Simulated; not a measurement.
# ZnS (F-43m): S_i (6-fold void), q = −1, part 2 of 2

How does the lattice of ZnS (F-43m) respond to S_i (6-fold void) at charge −1, and which states lie at the filling edge? The model is a cell of 54 host atoms with 1 S put in.

Plane-wave PAW DFT, r2SCAN; relaxation and single points of a defect supercell at fixed charge in a uniform background.

So far: Starting point; Relaxation, r2SCAN.

**2. Relaxation, r2SCAN (continued)**

Level of this step: plane-wave PAW DFT, r2SCAN; relaxation of all atoms of a defect supercell at fixed charge in a uniform background; PAW set soft_1.

The steps of the relaxation:

| step | energy less that of the first step (eV) | largest force component (eV/Å) |
| --- | --- | --- |
| 1 | 0.0000 | 5.1502 |
| 2 | -2.8210 | 2.8227 |
| 3 | -3.9341 | 0.7451 |
| 4 | -4.1077 | 0.5042 |
| 5 | -4.2061 | 0.2742 |
| 6 | -4.3082 | 0.3369 |
| 7 | -4.4023 | 0.3141 |
| 8 | -4.4548 | 0.1065 |
| 9 | -4.4582 | 0.0775 |
| 10 | -4.4591 | 0.0378 |
| 11 | -4.4598 | 0.0099 |

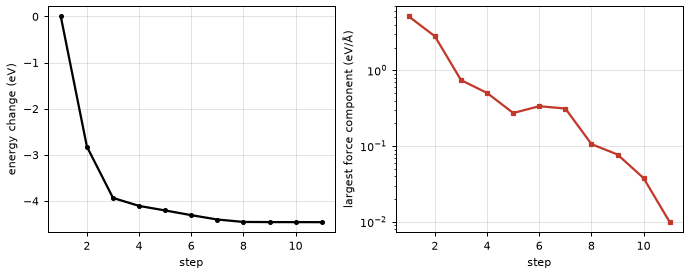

Energy and largest force along the relaxation.

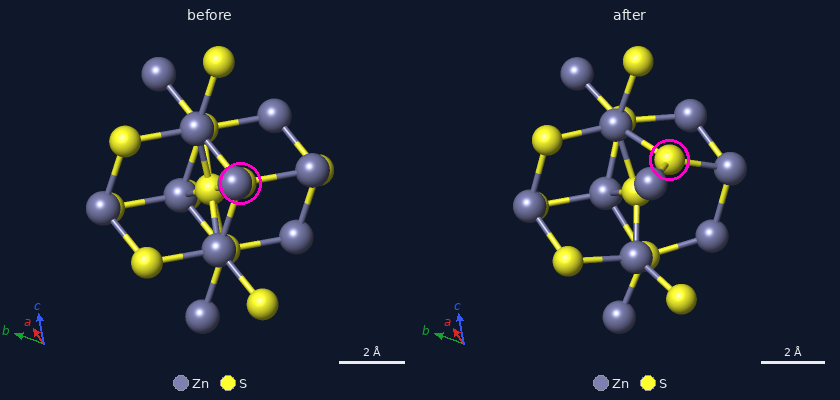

Before and after: the atoms that start within 5 Å of the centre. S42, which moves most, is ringed if it is among them.

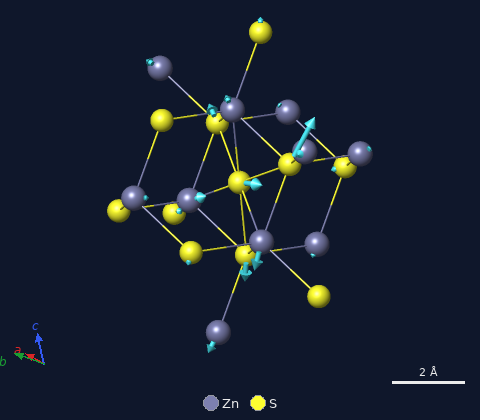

Displacements in the relaxation from the typed sites near the centre, exaggerated, the mean shift taken out; the longest in the cell stands for 0.91 Å.

The atoms that moved most (Å, from the sites as typed, ahead of the random displacement, the mean shift of all atoms taken out):

| atom | dx | dy | dz | length |
| --- | --- | --- | --- | --- |
| S42 | 0.499 | 0.400 | -0.647 | 0.910 |
| S55 | 0.050 | -0.268 | -0.434 | 0.513 |
| S4 | -0.357 | -0.104 | 0.186 | 0.416 |
| Zn11 | -0.279 | -0.190 | 0.215 | 0.400 |
| S6 | 0.106 | 0.283 | 0.110 | 0.321 |
| Zn29 | 0.064 | -0.086 | -0.266 | 0.286 |
| Zn27 | -0.124 | -0.144 | 0.166 | 0.252 |
| Zn25 | 0.058 | 0.103 | 0.131 | 0.177 |

The largest force component ends at 0.0099 eV/Å, within the tolerance of 0.02 eV/Å. The energy fell by 4.46 eV, counted from the randomly displaced start.

Neighbours of S55 at the end:

| atom | distance (Å) |
| --- | --- |
| Zn11 | 2.187 |
| Zn7 | 2.317 |
| Zn29 | 2.442 |
| S42 | 2.501 |
| S4 | 2.799 |
| S6 | 2.938 |
| Zn1 | 3.230 |
| S18 | 3.388 |
| S46 | 3.430 |

**3. Single point**

Defect states can disperse in a cell of this size, so the energy is taken again at a 2×2×2 shifted mesh, on the relaxed structure. This run also reports how far each state near the gap is spread, and the spin density at the nuclei.

The sampling is now a 2×2×2 shifted mesh.

qm1_M1.point/input.yaml reads:

```yaml
crystal:
  checkpoint: "../qm1_M1.relax.run"
  host: checkpoint
total_charge: -1
basis:
  ecutwfc: 500
  xc_grid: 2
hamiltonian:
  xc: r2scan
  pseudopotentials: { kind: paw, paw: { folder: soft_1 } }
kpoints:
  mp_grid: { grid: [2, 2, 2], shift: [0.5, 0.5, 0.5] }
magnetization:
  spin_polarized: true
  initial_magnetization: 1
  spin_locking: { lock_magnetization: hard }
scf:
  occupations: { method: fermi_dirac, width: 0.01 }
  max_iter: 60
output:
  forces: true
  eigenvalues: true
  charged_corrections:
    epsilon: 6.09
    static_epsilon: 9.21
    defect_position: [0.125, 0.291667, 0.791667]
  eigenstates: { localisation: true }
  populations: true
  efg: {}
  band_densities: [{ bands: [v1, v1] }, { bands: [c1, c1] }]
  write_density: true
  write_potential: true
  volumetric_format: npy
  elf: true
checkpoint:
  read: "../qm1_M1.relax.run"
  write: "../qm1_M1.point.run"
  compress: false
  write_wavefunctions: false
  write_every: 100000
```

Launch:

```console
> dft run input.yaml --threads 8 --pin off --max-ram 15073MiB --backend cpu --events-out ev --progress --plain --runs-dir out
```

Numbers of over 12 decimals in the logs are rounded to 6 here.

The log of the run:

```text
[...]
crystal.checkpoint: the structure is that of <dir>, a `relax` run, at its step 11: its result, under r2scan at a charge of -1 e; 55 atoms read, 0 with a starting moment; crystal.structure_sha256 for this input is
[...]
Crystal: 55 atoms, lattice volume = 1057.178 Å³
Basis set: ecut = 500 eV, 26813 PW (Γ), exchange–correlation on 180×180×180 points (8 copies of the dense FFT grid, shifted against one another)
Bands: 302, of which v1, the nominal top of the filled ones, is band 247 counted from 1 (246 counted from 0)
Symmetry: 1 space group operations
[...]
k-points: 4 of 8 (time reversal used)
[...]
Stability of the state it starts from, as read at its close in the collinear treatment: not read, because the mixer in use, unlike msr1, does not test its closes by its own steps (another_mixer); its run was given moments
Starting moments: Σ|m| = 1 μB on 55 of 55 sites; this step starts from the density that it was given
[...]
SCF iter  12: F=-115197.346875 eV  HF=-115197.346875 eV  |F-HF|=6.98e-10  |Δ(HF+E_count)|=   1.13e-8  Δρ=6.43e-7 (↑6.27e-7 ↓6.43e-7)  dr2=1.25e-8  dr2_τ=1.73e-10  dr2_m=1.59e-10  M=1.000 μB ∫|m|=1.166 μB  ethr=5.05e-12  ⟨swp⟩=8.0  Hψ=15972  notcnv=0
SCF 1 converged in 12 iterations: F = -115197.346875 eV  dr2 = 1.25e-8
[...]
this state was not tested for a lower state beside it, because the mixer in use, unlike msr1, does not test its closes by its own steps (another_mixer; see scf.mixing.algorithm and scf.lower_state_search)
SCF converged after 12 iterations
Magnetization: 1.0000 μB (247.0000 up, 246.0000 down)
Absolute magnetization: 1.1699 μB (∫|ρ↑−ρ↓|, with the PAW one-centre terms)
[...]
Per-site moments (μB) at R_I (Å): [(0.00136621, 0.927162), (0.00702061, 0.944295), (4.71340256144645e-5, 0.957364), [... 52 left out ...]
Free energy (F): -115197.346875 eV
[...]
Internal energy: -115197.346875 eV  (E = F + TS)
E sigma→0 (E₀):  -115197.346875 eV
Fermi energy:    8.183587 (↑ 8.383024, ↓ 7.610030) eV
[...]
--- Forces (eV/Å), atoms counted from 1 ---
  atom   1  Zn     0.01025549     0.02663005     0.02629633
  atom   2  S     -0.02765235    -0.01731341    -0.01736039
  [... 1 atom left out ...]
  atom   4  S     -0.06784018    -0.08927940    -0.00334413
  [... 1 atom left out ...]
  atom   6  S     -0.05027603    -0.09159584    -0.02173378
  atom   7  Zn    -0.00246552     0.00401032     0.01706775
  [... 2 atoms left out ...]
  atom  10  S     -0.00560882     0.00979612    -0.01067198
  atom  11  Zn    -0.01829068     0.03040897     0.05933110
  [... 5 atoms left out ...]
  atom  17  Zn     0.03019511     0.01558387     0.01636331
  atom  18  S     -0.04912782     0.00030999    -0.04493397
  [... 10 atoms left out ...]
  atom  29  Zn    -0.01314607     0.02762407     0.01630449
  [... 12 atoms left out ...]
  atom  42  S     -0.07955842     0.02832211     0.11142524
  [... 12 atoms left out ...]
  atom  55  S      0.15336920     0.08809590    -0.08606047
  max |Σ_I F_I| component: 6.85e-4 eV/Å
--- PAW observables at the nuclei: V_zz in 10²¹ V/m², potentials from the cell's mean, atoms counted from 1 ---
  [... 6 lines on atoms farther from the defect left out ...]
  atom   4  S  V_zz =    -3.836598   η = 0.7980   by run symmetry: allowed
            electrostatic potential = -1633.621361 V   contact ρ = 19867.081917 e/Å³   contact ρ_s (e/Å³): all electrons +1.002487, valence +0.969640
  [... 2 lines on atoms farther from the defect left out ...]
  atom   6  S  V_zz =    -3.407424   η = 0.6313   by run symmetry: allowed
[...]
atom   7  Zn V_zz =    -4.489763   η = 0.1591   by run symmetry: allowed
[...]
atom  10  S  V_zz =    -1.581050   η = 0.1387   by run symmetry: allowed
[...]
atom  11  Zn V_zz =    -6.466847   η = 0.8067   by run symmetry: allowed
[...]
atom  17  Zn V_zz =    +1.440342   η = 0.4810   by run symmetry: allowed
[...]
atom  18  S  V_zz =    -0.925142   η = 0.0961   by run symmetry: allowed
[...]
atom  29  Zn V_zz =    +2.826255   η = 0.1721   by run symmetry: allowed
[...]
atom  42  S  V_zz =    -7.536071   η = 0.8361   by run symmetry: allowed
[...]
atom  55  S  V_zz =   +13.847513   η = 0.8838   by run symmetry: allowed
[...]
--- Charged-cell corrections in eV (Makov–Payne, q = -1.000 e, ε = 6.090 of the electrons, 9.210 with the ions) ---
[...]
E_corr1          = +0.335193  (monopole, q²α_M/2εL)
  F Makov-Payne    = n/a  (the rows are of the electrons' constant alone; dft place-levels tells what screens the charge)
[...]
--- Band table (eV; the first three rows and the last of 8) ---
[...]
[... further k-points left out ...]
--- Löwdin populations: 55 sites ---
  site symbol       q [e]    m [muB]
     0     Zn     10.6658    -0.0012
     1      S      7.1366     0.0074
  [... 1 atom left out ...]
     3      S      7.1165     0.0810
  [... 1 atom left out ...]
     5      S      7.1315     0.0329
     6     Zn     10.6575     0.0036
  [... 2 atoms left out ...]
     9      S      7.1366     0.0071
    10     Zn     10.6725    -0.0005
  [... 5 atoms left out ...]
    16     Zn     10.6769     0.0000
    17      S      7.1046     0.0007
  [... 10 atoms left out ...]
    28     Zn     10.6823     0.0180
  [... 12 atoms left out ...]
    41      S      6.9336     0.4132
  [... 12 atoms left out ...]
    54      S      6.9326     0.3395
  spilling = 0.010976 (of n_electrons = 493.000000)
--- Band densities, each state counted as filled ---
  window                                       electrons  max residual (eV)  cut levels
  bands: [v1, v1]                    1.000000 + 1.000000             2.3e-4           0
  bands: [c1, c1]                    1.000000 + 1.000000             2.8e-4           0
```

It took 5.8 min on 8 threads of Arm Neoverse V1, shared host; peak memory 13 GiB; 44 min of CPU time.

Under r2SCAN at a 2×2×2 shifted mesh the largest force component on this structure is 0.15 eV/Å, so it isn't at rest in these settings.

States next to the filling edge at the first k-point, on the run's own zero (eigenstates.tsv). The participation number counts the atoms that a state is spread over, of 55; bands count from 0.

| spin | band | energy (eV) | occupation | participation | largest share on | share |
| --- | --- | --- | --- | --- | --- | --- |
| down | 240 | 5.357 | 1.00 | 33.6 | S42 | 0.08 |
| down | 241 | 5.463 | 1.00 | 26.6 | S42 | 0.12 |
| down | 242 | 5.705 | 1.00 | 27.4 | S42 | 0.10 |
| down | 243 | 5.763 | 1.00 | 27.8 | S42 | 0.11 |
| down | 244 | 6.199 | 1.00 | 4.0 | S55 | 0.48 |
| down | 245 | 6.445 | 1.00 | 8.0 | S55 | 0.25 |
| down | 246 | 8.647 | 0.00 | 6.7 | S42 | 0.28 |
| down | 247 | 8.897 | 0.00 | 51.7 | Zn51 | 0.03 |
| down | 248 | 9.619 | 0.00 | 45.8 | Zn37 | 0.03 |
| down | 249 | 9.742 | 0.00 | 43.6 | Zn53 | 0.05 |
| down | 250 | 9.839 | 0.00 | 41.9 | Zn27 | 0.05 |
| up | 241 | 5.369 | 1.00 | 23.0 | S42 | 0.15 |
| up | 242 | 5.649 | 1.00 | 33.1 | S42 | 0.07 |
| up | 243 | 5.715 | 1.00 | 34.5 | S42 | 0.06 |
| up | 244 | 6.088 | 1.00 | 4.2 | S55 | 0.47 |
| up | 245 | 6.323 | 1.00 | 8.3 | S55 | 0.24 |
| up | 246 | 7.833 | 1.00 | 6.0 | S42 | 0.28 |
| up | 247 | 8.886 | 0.00 | 51.4 | Zn51 | 0.03 |
| up | 248 | 9.613 | 0.00 | 46.0 | Zn37 | 0.03 |
| up | 249 | 9.733 | 0.00 | 43.6 | Zn53 | 0.05 |
| up | 250 | 9.829 | 0.00 | 41.7 | Zn27 | 0.05 |
| up | 251 | 9.889 | 0.00 | 45.4 | Zn23 | 0.06 |

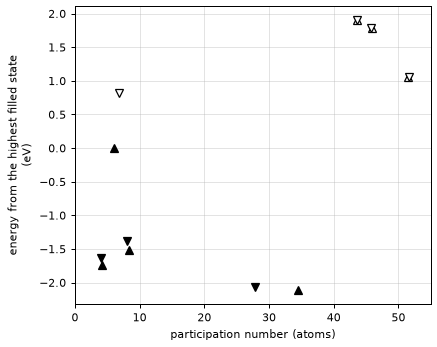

States next to the filling edge at the first k-point: energy against spread. Filled marks are occupied, open marks empty; triangles up and down are the spins.

Under r2SCAN at the first k-point of a 2×2×2 shifted mesh, the highest filled state is spin up, spread over 6 of 55 atoms, and the lowest empty one, 0.81 eV above it, is spin down, spread over 7 of 55 atoms.

Valence electrons by atom (Löwdin), nearest atoms first, with the excess over far atoms of the same element, which can also hold differences between inequivalent host sites (the log counts sites from 0):

| atom | distance from the centre (Å) | electrons | excess |
| --- | --- | --- | --- |
| S55 | 0.51 | 6.933 | -0.208 |
| Zn29 | 1.95 | 10.682 | 0.005 |
| Zn7 | 2.33 | 10.658 | -0.020 |
| Zn11 | 2.45 | 10.673 | -0.005 |
| S6 | 2.56 | 7.132 | -0.009 |
| S4 | 2.65 | 7.117 | -0.024 |
| S42 | 2.92 | 6.934 | -0.207 |
| S18 | 3.41 | 7.105 | -0.036 |

The largest moments in the atoms' spheres: S42 0.25, S55 0.20, S4 0.06, S20 0.03, Zn29 0.03, S6 0.02 μB.

Contact couplings A = (2/3) μ0 ge μB gN μN ρs / (2S h), for each element's most abundant magnetic isotope:

| atom | isotope | distance from the centre (Å) | contact spin density (e/Å³) | A (MHz) |
| --- | --- | --- | --- | --- |
| S42 | 33S | 2.92 | 1.72 | 87.8 |
| S55 | 33S | 0.51 | 1.33 | 67.9 |
| Zn29 | 67Zn | 1.95 | 1.33 | 55.4 |
| S4 | 33S | 2.65 | 1.00 | 51.0 |
| S20 | 33S | 5.82 | 0.578 | 29.4 |
| Zn27 | 67Zn | 4.66 | 0.547 | 22.7 |
| Zn7 | 67Zn | 2.33 | 0.256 | 10.6 |
| Zn43 | 67Zn | 4.51 | -0.237 | -9.8 |
| Zn11 | 67Zn | 2.45 | -0.171 | -7.1 |
| S10 | 33S | 3.46 | 0.130 | 6.6 |

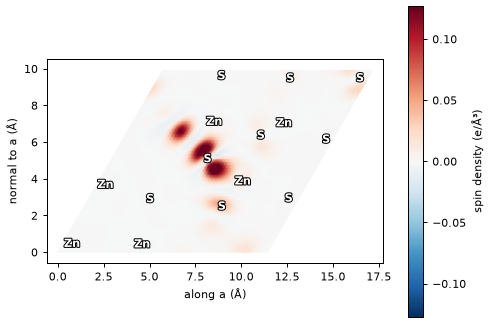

Spin density in the ac plane at fractional y = 0.292, through the centre, with atoms of S and Zn within 0.45 Å of it.

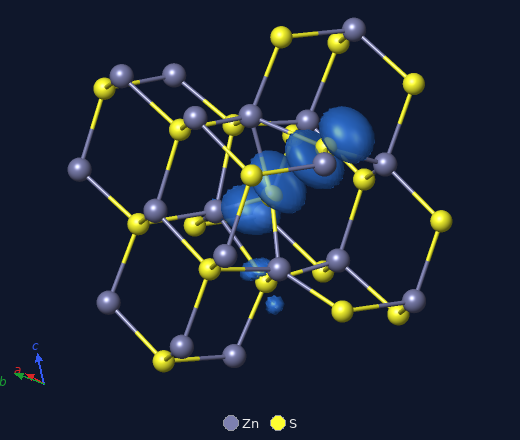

Surface of spin density = 0.035 e/Å³, which holds about 50 % of the integral of its size. Atoms within 5.5 Å of the centre are drawn.

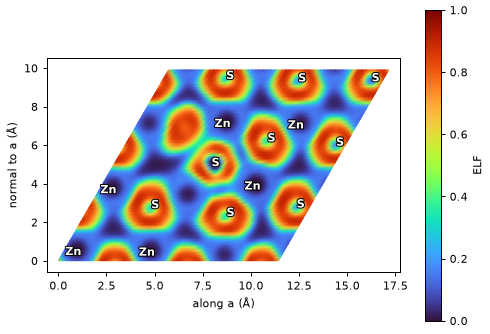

ELF in the ac plane at fractional y = 0.292, through the centre, with atoms of S and Zn within 0.45 Å of it. It is the smooth field of the valence electrons, not physical close to the nuclei.

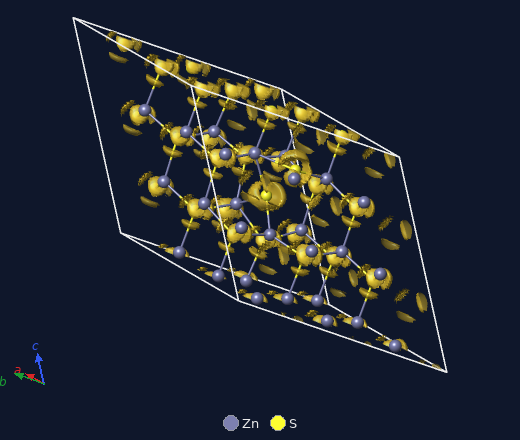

Surface of ELF = 0.85. Bonds to atoms that aren't drawn are left out.

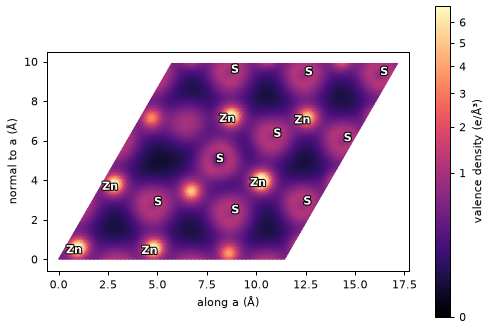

Valence density in the ac plane at fractional y = 0.292, through the centre, with atoms of S and Zn within 0.45 Å of it. It is the smooth field of the valence electrons, not physical close to the nuclei. The colour scale is stretched toward low values.

From the caveats of place-levels on the r2SCAN run of this state at a 2×2×2 shifted mesh, each cut to its opening words:

- charge −1 (1 μB): it parts from the run at its places by a charge that spreads by about 1.9 Å along one vector (1.6 Å or more is wide), by its potential at epsilon 6.09, taken [...]
- charge −1 (1 μB): its alignment with the host at atomic sites is doubtful: the mean over the far sites moves by +0.0839 eV from their farther parts to their nearer, more than [...]
- charge −1 (1 μB): flagged: stability check not made

**4. Outcome**

```
charge                                                                 : −1
total moment                                                           : 1.00 μB, locked in the input
energy gained in the first finished relaxation of this state as set up : 4.46 eV, from the start as set up
largest displacement from the places given at the start                : 0.91 Å
neighbours of S55                                                      : Zn 2.19, Zn 2.32, Zn 2.44, S 2.50, S 2.80, S 2.94 Å
highest filled state at the first k-point                              : spin up, spread over 6 of 55 atoms
lowest empty state at the first k-point                                : 0.81 eV above it, spin down, spread over 7 of 55 atoms
largest moment in an atom's sphere                                     : 0.25 μB on S42
```

What this shows: At charge −1 the cell relaxes by 4.46 eV from its start (a figure that depends in part on that start) in its first finished relaxation; after the last one (r2SCAN) atoms stand up to 0.91 Å from the places given at the start; at the first k-point the highest filled state is spread over 6 of 55 atoms and the lowest empty one lies 0.81 eV above it. place-levels (r2SCAN) holds charge −1 at 1 μB, and puts (0/−1) at 3.34 eV (no change of the lowest state) and (−1/−2) at 2.29 eV (no change of the lowest state) above the valence top, with a gap of 2.70 eV. The energy fell by 4.460 eV from the randomly displaced start; against the sites as typed, S42 ends farthest off, by 0.91 Å, once the mean shift is taken out. Against a neutral run at the same places, place-levels reads the difference in charge as wide (1.95 Å where it is widest against the cell, wide from 1.62 Å); the carrier so read can be that of either run. What this leaves open: r2SCAN makes the gap too small and tends to spread out bound carriers; force components of up to 0.15 eV/Å remain in a run at the final settings.

[Logs are printed without paths, hosts, clocks, repeated set-up lines and the standing remarks that a program may print on its own settings, such as how far it seeks lower states.]

[Hosts, paths, dates, database ids (printed as entryN), source tags and the programs' standing remarks are cut or masked in the printed files.]

[A defect's name tells the site on which it was built; relaxed atoms can leave that site.]

[For some hosts the program warned that the k-mesh of the response run may be too coarse for force constants and the static dielectric constant; such warnings are not shown here.]
